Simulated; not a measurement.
# HfO₂: electron bands

HfO₂ (space group P4₂/mnm, No. 136), a = 4.814 Å and c = 3.205 Å. The plot shows bands taken from an LDA calculation by the program (a plane-wave cutoff of 420 eV and 6 × 6 × 8 k-points). Dots are the computed points. Zero is the top of the valence band.

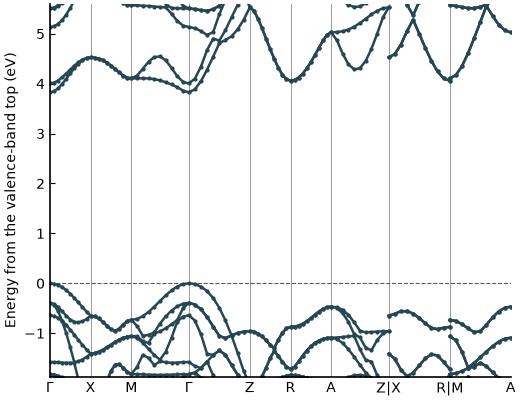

Both band edges lie at Γ on this path. The gap is 3.83 eV and direct on this path, to within 0.01 eV. Gaps from LDA tend to fall short of measured ones, often by a third or more. Spin–orbit coupling is left out; with Hf in the crystal it would split and shift some of these bands, gaps included. This is not the usual form of HfO₂, which has the space group P2₁/c.

```
point  highest filled (eV)  lowest empty (eV)  difference (eV)
    Γ                 0.00               3.83             3.83
    X                −0.65               4.52             5.17
    M                −0.73               4.11             4.84
    Z                −0.96               5.53             6.49
    R                −0.87               4.06             4.93
    A                −0.47               5.03             5.49
```

Cost of the run (SCF and bands, LDA, HfO2, 6 atoms, k-mesh 6×6×8, cutoff 420 eV): 6.5 s of wall time on 1 × NVIDIA H100 80GB HBM3 (shared by up to 6 runs) with 2 threads of AMD EPYC 7R13 (Zen 3), shared host.
